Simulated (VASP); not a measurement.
# Zone-centre vibrations of Ga₂O₃

Ga₂O₃ (space group R3̄c, No. 167), a = 4.964 Å and c = 13.333 Å. Zone-centre modes computed with LDA in VASP (6 × 6 × 6 k-points), at the computed lattice constants. Each line is drawn with a width of 8 cm⁻¹, chosen for the plot; the lines are those of transverse modes, and the longitudinal ones of polar modes lie higher.

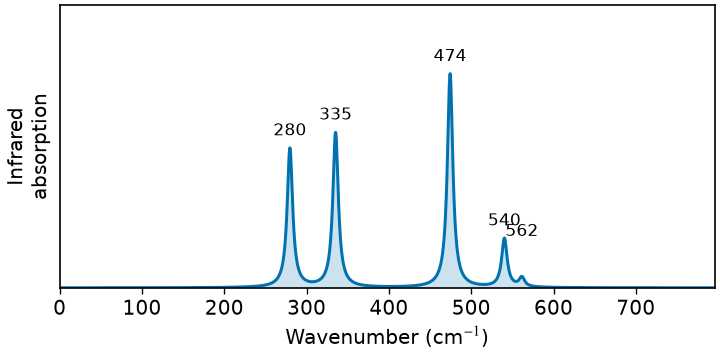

Of the 30 modes at the zone centre three are acoustic. The other 27 lie at 18 frequencies. In the infrared spectrum the mode at 474.4 cm⁻¹ is the strongest.

Run time: 16 min on 8 MPI ranks of AMD EPYC 9R45 (Zen 5), shared host (VASP, DFPT phonons and dielectric response, LDA, Ga2O3, 10 atoms, k-mesh 6×6×6, cutoff 560 eV).
